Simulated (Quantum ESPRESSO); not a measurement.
# HoAl3: parallel and opposed starts

A self-consistent run ends on one state, which hangs on the start. Several orders of HoAl3 are started in Quantum ESPRESSO and their energies compared.

Calculated with Quantum ESPRESSO 7.5; PBE with U = 7.5 eV on Ho f (atomic projectors); plane waves with SSSP 1.3 efficiency PBE potentials, no spin-orbit coupling.

## (1) The structure

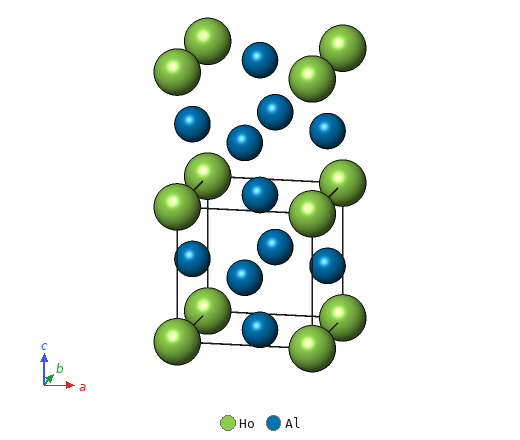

The starting structure, seen slightly off an axis (holmium green, aluminium blue). 1×1×2 cells are drawn. Some periodic images of atoms are drawn too.

The cell comes from Materials Project 2023-11-01, a database of computed structures, and need not be the stable phase.

## (2) Run 1, typed as ferro +

The signs are those of the starting moments on the seeded atoms, the atoms that are given a moment.

pw.in

```
&CONTROL
  calculation = 'scf'
  prefix = 'pwscf'
  outdir = './tmp'
  pseudo_dir = './pseudo'
  disk_io = 'nowf'
/
&SYSTEM
  ibrav = 0
  celldm(1) = 8
  nat = 4
  ntyp = 2
  ecutwfc = 50
  ecutrho = 400
  nbnd = 25
  occupations = 'smearing'
  smearing = 'fd'
  degauss = 0.00367493
  nspin = 2
  starting_magnetization(1) = 0.1905
  starting_magnetization(2) = 0
/
&ELECTRONS
  conv_thr = 8d-09
  electron_maxstep = 150
  mixing_beta = 0.3
/
ATOMIC_SPECIES
Ho    164.9303 Ho.paw.z_21.atompaw.wentzcovitch.v1.2.upf
Al     26.9815 Al.pbe-n-kjpaw_psl.1.0.0.UPF
CELL_PARAMETERS alat
   0.9956298412793    0.0000000000000    0.0000000000000
   0.0000000000000    0.9956298412793    0.0000000000000
   0.0000000000000    0.0000000000000    0.9956298412793
ATOMIC_POSITIONS crystal
Ho      0.0000000000    0.0000000000    0.0000000000
Al      0.0000000000    0.5000000000    0.5000000000
Al      0.5000000000    0.5000000000    0.0000000000
Al      0.5000000000    0.0000000000    0.5000000000
K_POINTS automatic
6 6 6 0 0 0
HUBBARD {atomic}
U Ho-4f 7.5000
```

Started as:

```
$ OMP_NUM_THREADS=1 mpirun -n 4 pw.x -nk 4 -in pw.in > pw.out
```

What it wrote:

```text
Program PWSCF v.7.5 starts

     file Ho.paw.z_21.atompaw.wentzcovitch.v1.2.upf: wavefunction(s)  6S 0P 5D 0D 4F 0F renormalized
     file Al.pbe-n-kjpaw_psl.1.0.0.UPF: wavefunction(s)  3S 3P renormalized
     Message from routine setup:
     using ibrav=0 with symmetry is DISCOURAGED, use correct ibrav instead

     K-points division:     npool     =       4
     Subspace diagonalization in iterative solution of the eigenvalue problem:

     G-vector sticks info
     --------------------
     sticks:   dense  smooth     PW     G-vecs:    dense   smooth      PW
     Sum        2025    1005    293                68243    24111    3911

     Using Slab Decomposition

     bravais-lattice index     =            0
     lattice parameter (alat)  =       8.0000  a.u.
     unit-cell volume          =     505.3167 (a.u.)^3
     number of atoms/cell      =            4
     number of atomic types    =            2
     number of electrons       =        30.00
     number of Kohn-Sham states=           25
     kinetic-energy cutoff     =      50.0000  Ry
     charge density cutoff     =     400.0000  Ry
     scf convergence threshold =      8.0E-09
     mixing beta               =       0.3000
     number of iterations used =            8  plain     mixing
     Exchange-correlation= SLA  PW   PBX  PBC
                           (   1   4   3   4   0   0   0)
     Hubbard projectors: atomic
     Hubbard parameters of DFT+U (Dudarev formulation) in eV:
     U(Ho-4f) =  7.5000

     Internal variables: lda_plus_u =T, lda_plus_u_kind = 0

     Internal variables: orbital_resolved =F, hub_pot_fix =F, apply_U = F

     celldm(1)=   8.000000  celldm(2)=   0.000000  celldm(3)=   0.000000
     celldm(4)=   0.000000  celldm(5)=   0.000000  celldm(6)=   0.000000

     crystal axes: (cart. coord. in units of alat)
               a(1) = (   0.995630   0.000000   0.000000 )
               a(2) = (   0.000000   0.995630   0.000000 )
               a(3) = (   0.000000   0.000000   0.995630 )

     reciprocal axes: (cart. coord. in units 2 pi/alat)
               b(1) = (  1.004389  0.000000  0.000000 )
               b(2) = (  0.000000  1.004389  0.000000 )
               b(3) = (  0.000000  0.000000  1.004389 )

     PseudoPot. # 1 for Ho read from file:
     Ho.paw.z_21.atompaw.wentzcovitch.v1.2.upf
     Pseudo is Projector augmented-wave + core cor, Zval = 21.0
     Generated using ATOMPAW code
     Shape of augmentation charge: BESSEL
     Using radial grid of 1114 points,  8 beta functions with:
                l(1) =   0
                l(2) =   0
                l(3) =   1
                l(4) =   1
                l(5) =   2
                l(6) =   2
                l(7) =   3
                l(8) =   3
     Q(r) pseudized with 0 coefficients

     PseudoPot. # 2 for Al read from file:
     Al.pbe-n-kjpaw_psl.1.0.0.UPF
     Pseudo is Projector augmented-wave + core cor, Zval =  3.0
     Generated using "atomic" code by A. Dal Corso  v.5.1
     Shape of augmentation charge: PSQ
     Using radial grid of 1135 points,  6 beta functions with:
                l(1) =   0
                l(2) =   0
                l(3) =   1
                l(4) =   1
                l(5) =   2
                l(6) =   2
     Q(r) pseudized with 0 coefficients

     atomic species   valence    mass     pseudopotential
     Ho               21.00   164.93030     Ho( 1.00)
     Al                3.00    26.98150     Al( 1.00)

     Starting magnetic structure
     atomic species   magnetization
     Ho              0.191
     Al              0.000

     48 Sym. Ops., with inversion, found

   Cartesian axes

     site n.     atom                  positions (alat units)
         1        Ho     tau(   1) = (   0.0000000   0.0000000   0.0000000  )
         2        Al     tau(   2) = (   0.0000000   0.4978149   0.4978149  )
         3        Al     tau(   3) = (   0.4978149   0.4978149   0.0000000  )
         4        Al     tau(   4) = (   0.4978149   0.0000000   0.4978149  )

     number of k points=    20  Fermi-Dirac smearing, width (Ry)=  0.0037
                       cart. coord. in units 2pi/alat
        k(    1) = (   0.0000000   0.0000000   0.0000000), wk =   0.0046296
        k(    2) = (   0.0000000   0.0000000   0.1673982), wk =   0.0277778
        k(    3) = (   0.0000000   0.0000000   0.3347964), wk =   0.0277778
        k(    4) = (   0.0000000   0.0000000  -0.5021947), wk =   0.0138889
        k(    5) = (   0.0000000   0.1673982   0.1673982), wk =   0.0555556
        [... 15 further k-points ...]

     Dense  grid:    68243 G-vectors     FFT dimensions: (  54,  54,  54)

     Smooth grid:    24111 G-vectors     FFT dimensions: (  36,  36,  36)

     Generating pointlists ...
     new r_m :   0.2904 (alat units)  2.3233 (a.u.) for type    1
     new r_m :   0.2904 (alat units)  2.3233 (a.u.) for type    2

     Initial potential from superposition of free atoms

     starting charge      29.9888, renormalised to      30.0000

     STARTING HUBBARD OCCUPATIONS:

     =================== HUBBARD OCCUPATIONS ===================
     ------------------------ ATOM    1 ------------------------
     Tr[ns(  1)] (up, down, total) =   7.00000  3.00000 10.00000
     Atomic magnetic moment for atom   1 =   4.00000
     [... lines left out ...]
     Number of occupied Hubbard levels =   10.0000

     Atomic wfc used for Hubbard projectors are NOT orthogonalized

     Starting wfcs are   44 randomized atomic wfcs
     Checking if some PAW data can be deallocated...

     Self-consistent Calculation

     iteration #  1     ecut=    50.00 Ry     beta= 0.30
     Davidson diagonalization with overlap
     ethr =  1.00E-02,  avg # of iterations =  4.3

     =================== HUBBARD OCCUPATIONS ===================
     ------------------------ ATOM    1 ------------------------
     Tr[ns(  1)] (up, down, total) =   7.00971  5.48526 12.49497
     Atomic magnetic moment for atom   1 =   1.52446
     [... lines left out ...]
     Number of occupied Hubbard levels =   12.4950

     total energy              =    -945.85879275 Ry
     estimated scf accuracy    <       3.10067795 Ry

     total magnetization       =     1.96 Bohr mag/cell
     absolute magnetization    =     1.97 Bohr mag/cell

     iteration #  2     ecut=    50.00 Ry     beta= 0.30
     Davidson diagonalization with overlap
     ethr =  1.00E-02,  avg # of iterations =  3.1

     total energy              =    -943.15288531 Ry
     estimated scf accuracy    <      73.93724909 Ry

     total magnetization       =     0.71 Bohr mag/cell
     absolute magnetization    =     0.84 Bohr mag/cell

     iteration #  3     ecut=    50.00 Ry     beta= 0.30
     Davidson diagonalization with overlap
     ethr =  1.00E-02,  avg # of iterations =  2.3

     total energy              =    -947.60500853 Ry
     estimated scf accuracy    <       0.54819944 Ry

     total magnetization       =     2.61 Bohr mag/cell
     absolute magnetization    =     2.64 Bohr mag/cell

     [... further iterations left out ...]

     iteration # 20     ecut=    50.00 Ry     beta= 0.30
     Davidson diagonalization with overlap
     ethr =  2.16E-07,  avg # of iterations =  2.0

     total energy              =    -948.20436212 Ry
     estimated scf accuracy    <       0.00000605 Ry

     total magnetization       =     4.04 Bohr mag/cell
     absolute magnetization    =     4.12 Bohr mag/cell

     iteration # 21     ecut=    50.00 Ry     beta= 0.30
     Davidson diagonalization with overlap
     ethr =  2.02E-08,  avg # of iterations =  2.9

     total energy              =    -948.20436563 Ry
     estimated scf accuracy    <       0.00000007 Ry

     total magnetization       =     4.04 Bohr mag/cell
     absolute magnetization    =     4.12 Bohr mag/cell

     iteration # 22     ecut=    50.00 Ry     beta= 0.30
     Davidson diagonalization with overlap
     ethr =  2.17E-10,  avg # of iterations =  4.8

     total energy              =    -948.20436571 Ry
     estimated scf accuracy    <       0.00000003 Ry

     total magnetization       =     4.04 Bohr mag/cell
     absolute magnetization    =     4.12 Bohr mag/cell

     iteration # 23     ecut=    50.00 Ry     beta= 0.30
     Davidson diagonalization with overlap
     ethr =  8.44E-11,  avg # of iterations =  2.2

     Magnetic moment per site  (integrated on atomic sphere of radius R)
     atom   1 (R=0.290)  charge= 18.8739  magn=  4.0456
     atom   2 (R=0.290)  charge=  1.9172  magn= -0.0102
     atom   3 (R=0.290)  charge=  1.9172  magn= -0.0102
     atom   4 (R=0.290)  charge=  1.9172  magn= -0.0102

     End of self-consistent calculation

     =================== HUBBARD OCCUPATIONS ===================
     ------------------------ ATOM    1 ------------------------
     Tr[ns(  1)] (up, down, total) =   7.01340  3.01221 10.02561
     Atomic magnetic moment for atom   1 =   4.00119
     [... lines left out ...]
     Number of occupied Hubbard levels =   10.0256

     [... lines left out ...]
     the Fermi energy is    10.7248 ev

!    total energy              =    -948.20436573 Ry
     total all-electron energy =     -2286.632710 Ry
     estimated scf accuracy    <          1.2E-09 Ry
     smearing contrib. (-TS)   =      -0.00110961 Ry
     internal energy E=F+TS    =    -948.20325612 Ry

     The total energy is F=E-TS. E is the sum of the following terms:
     one-electron contribution =    -261.22768460 Ry
     hartree contribution      =     139.06780721 Ry
     xc contribution           =     -38.31416208 Ry
     ewald contribution        =    -198.30468822 Ry
     Hubbard energy            =      -0.00030537 Ry
     one-center paw contrib.   =    -589.42422307 Ry

     total magnetization       =     4.04 Bohr mag/cell
     absolute magnetization    =     4.12 Bohr mag/cell

     convergence has been achieved in  23 iterations

=------------------------------------------------------------------------------=
   JOB DONE.
=------------------------------------------------------------------------------=
```

Run time: 78 s. Hardware: 4 MPI ranks of Arm Neoverse V1, shared host; peak memory 1 GiB; 5.2 min of CPU time.

Spin moment in the atom's sphere by atom:

| atom | spin moment in the atom's sphere (μB) |
| --- | --- |
| Ho1 | 4.05 |
| Al2 | -0.01 |
| Al3 | -0.01 |
| Al4 | -0.01 |

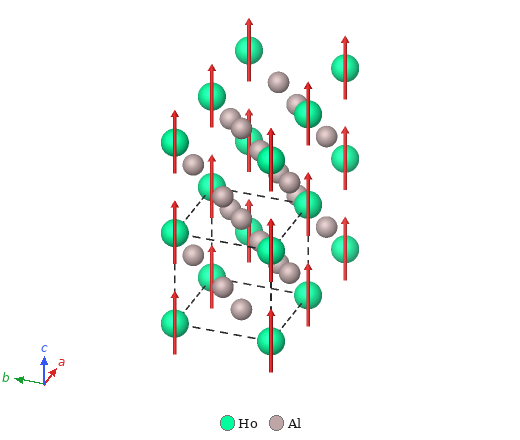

Spin moment in the atom's sphere as arrows, the longest 4.05 μB. Up and down stand for the sign. Arrows give size and sign along the axis of quantisation, drawn up and down the page. 2×1×2 cells are drawn. Some periodic images of atoms are drawn too.

This step gave:

* smearing term TS: 0.01510 eV
* magnetization: 4.035 μB
* absolute magnetization: 4.118 μB
* final state: ferromagnetic

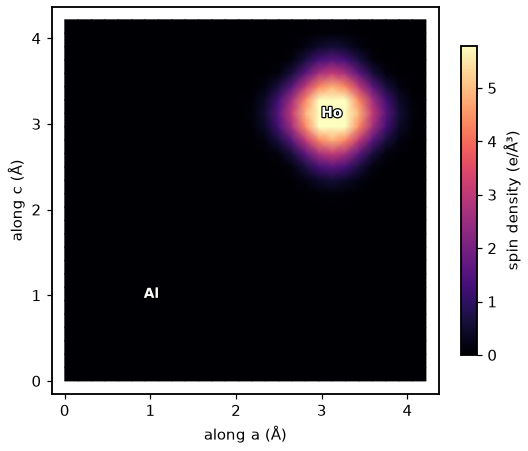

Spin density in the ac plane at fractional y = 0.000, with atoms of Ho and Al within 0.2 Å of it. The map starts off the cell's origin, so that atoms lie inside it.

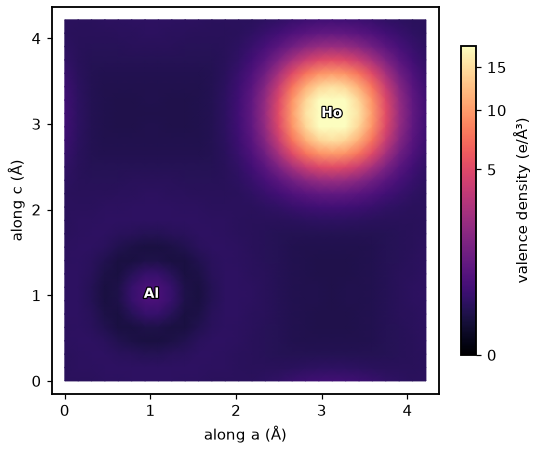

Valence density in the ac plane at fractional y = 0.000, with atoms of Ho and Al within 0.2 Å of it. It is the smooth field of the valence electrons, not physical close to the nuclei. The map starts off the cell's origin, so that atoms lie inside it. The colour scale is stretched toward low values.

(Continued in part 2 of 3.)

[Logs and program files are shortened in this print: banners, set-up blocks, solver, clock and traceback lines can be left out without a mark of their own.]

[Logs are printed without paths, hosts, clocks, repeated set-up lines and the standing remarks that a program may print on its own settings, such as how far it seeks lower states.]

[Hosts, paths, dates, database ids (printed as entryN), source tags and the programs' standing remarks are cut or masked in the printed files.]

[Where a cell is said to come from a database of computed structures, the database is the Materials Project.]
